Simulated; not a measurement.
# Ga: a two-dimensional strain map, part 2 of 2

Aim: for Ga, strain the cell in the xy plane and along z independently.

DFT r2SCAN, scalar-relativistic, plane waves, PAW. The steps go on from the part before.

### 9 p = 0.050, q = -0.050

The input, input.yaml:

```yaml
crystal:
  lattice:
    - [1.5225, -4.26825, 0.0]
    - [1.5225, 4.26825, 0.0]
    - [0.0, 0.0, 3.0115]
  atoms:
    - { symbol: Ga, position: [0.867, 0.133, 0.25] }
    - { symbol: Ga, position: [0.133, 0.867, 0.75] }
basis:
  ecutwfc: 500
kpoints:
  mp_grid: { grid: [18, 18, 16] }
hamiltonian:
  xc: r2scan
scf:
  occupations: { method: gaussian, width: 0.15 }
output:
  forces: true
  stress: true
  eigenvalues: true
```

Run with:

```
> dft run input.yaml --threads 1 --pin off --max-ram 2560MiB --backend cpu --events-out ev --progress --plain --runs-dir out
```

What it wrote (excerpt; [...] marks lines left out):

```text
Warning: RAYON_NUM_THREADS=1 ignored (pool sized by the plan → 1); use --threads N
[...]
Pseudopotentials: kind: paw
Pseudopotential: Ga, paw, valence charge 13, recommended cutoff 500 eV (meta_gga), Ga.paw
Functional definition: r2SCAN
[...]
Crystal: 2 atoms, lattice volume = 39.140 Å³
Basis set: ecut = 500 eV, 1005 PW (Γ), exchange–correlation on 144×144×96 points (64 copies of the dense FFT grid, shifted against one another)
Bands: 17, of which v1, the nominal top of the filled ones, is band 13 counted from 1 (12 counted from 0)
Symmetry: 8 space group operations
Space group: Cmcm (ITA 63), of the structure as read, at distance tolerance 3.4e-5 Å
k-points: 819 of 5184
[...]
SCF iter   1: F=—  HF=-7580.254467 eV  |F-HF|=—  |Δ(HF+E_count)|=         —  Δρ=1.11e-2  dr2=1.88e-2  dr2_τ=8.67e-4  ethr=1.77e-3  ⟨swp⟩=5.0  Hψ=63564  notcnv=0
[...]
SCF iter   7: F=-7580.262773 eV  HF=-7580.262773 eV  |F-HF|=1.48e-9  |Δ(HF+E_count)|=   2.41e-7  Δρ=2.94e-6  dr2=3.93e-9  dr2_τ=9.51e-11  ethr=3.85e-10  ⟨swp⟩=5.6  Hψ=63344  notcnv=0
[...]
SCF converged after 7 iterations
Free energy (F): -7580.262773 eV
[...]
E sigma→0 (E₀):  -7580.258342 eV
Entropy (-TS):   -0.008861 eV (-4.431 meV/atom)
Fermi energy:    9.165494 eV
[...]
--- Forces (eV/Å), atoms counted from 1 ---
  atom   1  Ga     0.00000000     0.24762033     0.00000000
  atom   2  Ga     0.00000000    -0.24762033     0.00000000
[...]
--- Stress (GPa, compression-positive) ---
       -5.123947       0.000000       0.000000
        0.000000      -3.074551       0.000000
        0.000000       0.000000      -0.919539
  P = ⅓ Tr σ = -3.0393 GPa (-30.393 kbar)
--- Band table (eV; the first three rows and the last of 819) ---
  k-point 0: bands = ["-6.5308", "-6.4313", "-6.4162", "-6.3802", "-6.2534", "-6.2290", "-6.2098", "-6.2028", "-6.1738", "-6.0318", "-2.3248", "6.3181", "6.9284", "14.1707", "15.8782", "16.8160", "17.8772"]
[...]
```

It took 76 s on 1 thread of Arm Neoverse V1, shared host; peak memory 0.9 GiB.

### 10 Point p = 0.050, q = 0.000

input.yaml, as its differences from that of step 9:

```diff
@@ -4,3 +4,3 @@
     - [1.5225, 4.26825, 0.0]
-    - [0.0, 0.0, 3.0115]
+    - [0.0, 0.0, 3.17]
   atoms:
```

Run with:

```
> dft run input.yaml --threads 1 --pin off --max-ram 2560MiB --backend cpu --events-out ev --progress --plain --runs-dir out
```

What it wrote (excerpt; [...] marks lines left out):

```text
Warning: RAYON_NUM_THREADS=1 ignored (pool sized by the plan → 1); use --threads N
[...]
[... 3 set-up lines as earlier in the session ...]
[...]
Crystal: 2 atoms, lattice volume = 41.200 Å³
Basis set: ecut = 500 eV, 1049 PW (Γ), exchange–correlation on 144×144×96 points (64 copies of the dense FFT grid, shifted against one another)
Bands: 17, of which v1, the nominal top of the filled ones, is band 13 counted from 1 (12 counted from 0)
[... 1 set-up line as earlier in the session ...]
Space group: Cmcm (ITA 63), of the structure as read, at distance tolerance 3.5e-5 Å
k-points: 819 of 5184
[...]
SCF iter   1: F=—  HF=-7580.226057 eV  |F-HF|=—  |Δ(HF+E_count)|=         —  Δρ=1.07e-2  dr2=1.80e-2  dr2_τ=6.64e-4  ethr=1.77e-3  ⟨swp⟩=5.0  Hψ=62905  notcnv=0
[...]
SCF iter   7: F=-7580.232604 eV  HF=-7580.232604 eV  |F-HF|=2.91e-9  |Δ(HF+E_count)|=   2.32e-7  Δρ=8.86e-6  dr2=6.45e-8  dr2_τ=1.80e-10  ethr=3.85e-10  ⟨swp⟩=5.5  Hψ=64081  notcnv=0
[...]
SCF converged after 7 iterations
Free energy (F): -7580.232604 eV
[...]
E sigma→0 (E₀):  -7580.227932 eV
Entropy (-TS):   -0.009345 eV (-4.672 meV/atom)
Fermi energy:    8.511912 eV
[...]
--- Forces (eV/Å), atoms counted from 1 ---
  atom   1  Ga     0.00000000     0.19928346     0.00000000
  atom   2  Ga    -0.00000000    -0.19928346     0.00000000
[...]
--- Stress (GPa, compression-positive) ---
       -6.638902       0.000000       0.000000
        0.000000      -5.351543      -0.000000
        0.000000      -0.000000      -3.469216
  P = ⅓ Tr σ = -5.1532 GPa (-51.532 kbar)
--- Band table (eV; the first three rows and the last of 819) ---
  k-point 0: bands = ["-7.1053", "-7.0601", "-7.0210", "-6.9932", "-6.8636", "-6.8455", "-6.8251", "-6.8221", "-6.8108", "-6.6744", "-2.5792", "6.0676", "6.4940", "12.2931", "15.5927", "16.0722", "16.4889"]
[...]
```

Run time: 76 s. Hardware: 1 thread of Arm Neoverse V1, shared host; peak memory 0.94 GiB.

### 11 Point p = 0.050, q = 0.050

input.yaml, as its differences from that of step 10:

```diff
@@ -4,3 +4,3 @@
     - [1.5225, 4.26825, 0.0]
-    - [0.0, 0.0, 3.17]
+    - [0.0, 0.0, 3.3285]
   atoms:
@@ -20 +20,5 @@
   eigenvalues: true
+  write_density: true
+  write_potential: true
+  elf: true
+  volumetric_format: npy
```

Run with:

```
> dft run input.yaml --threads 1 --pin off --max-ram 2560MiB --backend cpu --events-out ev --progress --plain --runs-dir out
```

What it wrote (excerpt; [...] marks lines left out):

```text
[...]
SCF converged after 7 iterations
Free energy (F): -7580.175286 eV
[...]
E sigma→0 (E₀):  -7580.170711 eV
Entropy (-TS):   -0.009150 eV (-4.575 meV/atom)
Fermi energy:    7.880425 eV
[...]
--- Forces (eV/Å), atoms counted from 1 ---
  atom   1  Ga     0.00000000     0.16200416     0.00000000
  atom   2  Ga    -0.00000000    -0.16200416    -0.00000000
[...]
--- Stress (GPa, compression-positive) ---
       -7.442318       0.000000       0.000000
        0.000000      -7.047495      -0.000000
        0.000000      -0.000000      -5.473859
  P = ⅓ Tr σ = -6.6546 GPa (-66.546 kbar)
--- Band table (eV; the first three rows and the last of 819) ---
  k-point 0: bands = ["-7.6428", "-7.6321", "-7.5819", "-7.5586", "-7.4273", "-7.4249", "-7.3935", "-7.3921", "-7.3840", "-7.2656", "-2.8129", "5.8433", "6.0176", "10.6964", "14.5240", "15.3189", "16.1722"]
[...]
```

Run time: 1.7 min. Hardware: 1 thread of Arm Neoverse V1, shared host; peak memory 0.94 GiB.

The maps below are laid out on this run's own conventional cell (a, b, c = 3.045, 8.537, 3.329 Å).

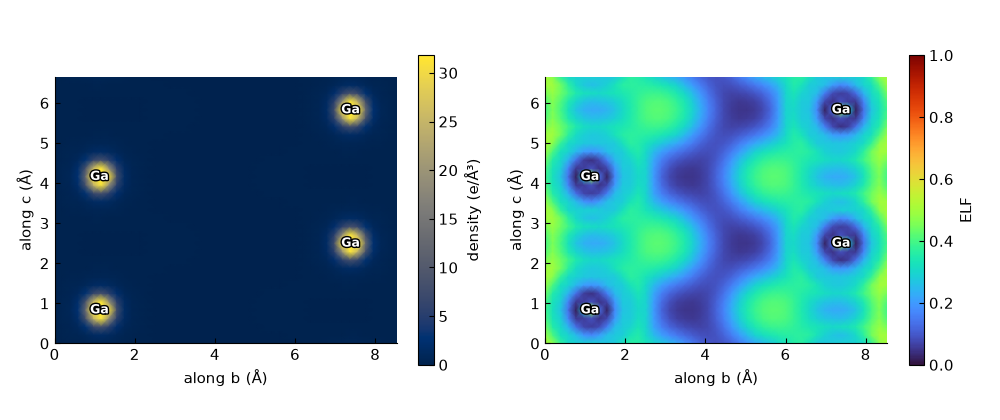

Density (left) and ELF (right) in a lattice plane of the grid's cell (edges 8.54 and 3.33 Å, at 0.000 of the third edge), which holds Ga. Only atoms in the plane are labelled; the density scale stops at 31.81 e/Å³. Both are smooth fields of the valence electrons: close to the nuclei they are not physical.

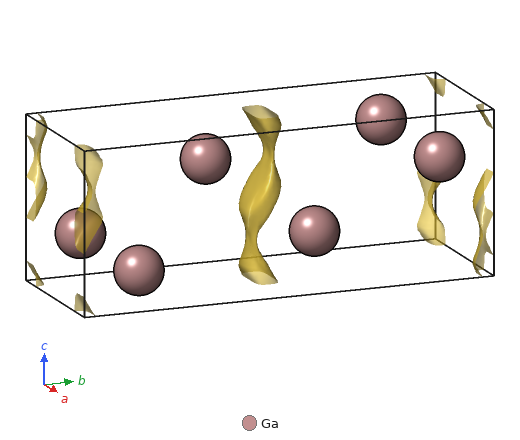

Surface of ELF = 0.45, drawn in one cell.

The highest ELF values outside the cores: 0.51 on the Ga–Ga line, 1.4 Å from Ga.

### 12 The scan collected

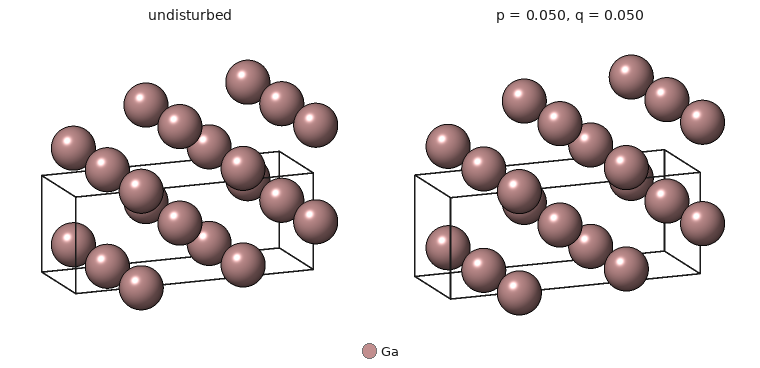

The undisturbed cell and the costliest point of the scan, at one scale, with neighbouring cells.

Energy above the undisturbed cell in meV/atom; points alike by symmetry are filled in, and a dash was not computed:

```
 p \ q  -0.050  -0.025  0.000  0.025  0.050
-0.050    59.4       –    6.4      –  -12.6
-0.025       –       –      –      –      –
 0.000    15.9       –    0.0      –    7.2
 0.025       –       –      –      –      –
 0.050    39.1       –   54.1      –   82.8
```

Pressure in GPa:

```csv
p \ q,-0.050,-0.025,0.000,0.025,0.050
-0.050,10.4,–,5.3,–,1.7
-0.025,–,–,–,–,–
0.000,1.9,–,-1.5,–,-3.9
0.025,–,–,–,–,–
0.050,-3.0,–,-5.2,–,-6.7
```

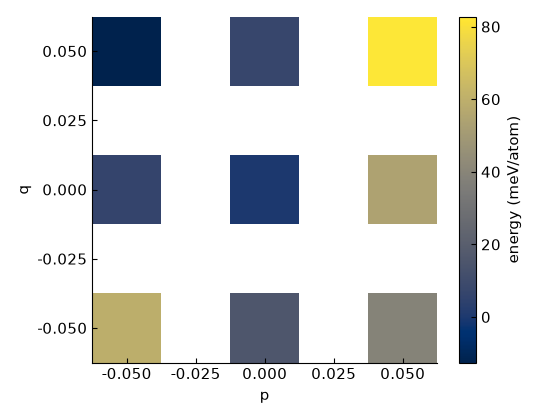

The energy map; blank cells were not computed.

### 13 Results

What follows sums up all 2 parts.

| quantity | value |
| --- | --- |
| highest point | 82.8 meV/atom at (p, q) = (0.050, 0.050) |
| lowest point away from the origin | -12.6 meV/atom at (-0.050, 0.050) |

Of the points run, the lowest is (-0.050, 0.050), 12.6 meV/atom below the undisturbed cell, which was taken as given and not relaxed at this level. At |p| = |q| = 0.050, points where p and q have the same sign cost 71.1 meV/atom on average, those of opposite sign 13.2: stretching in the plane is cheaper with a contraction along z.
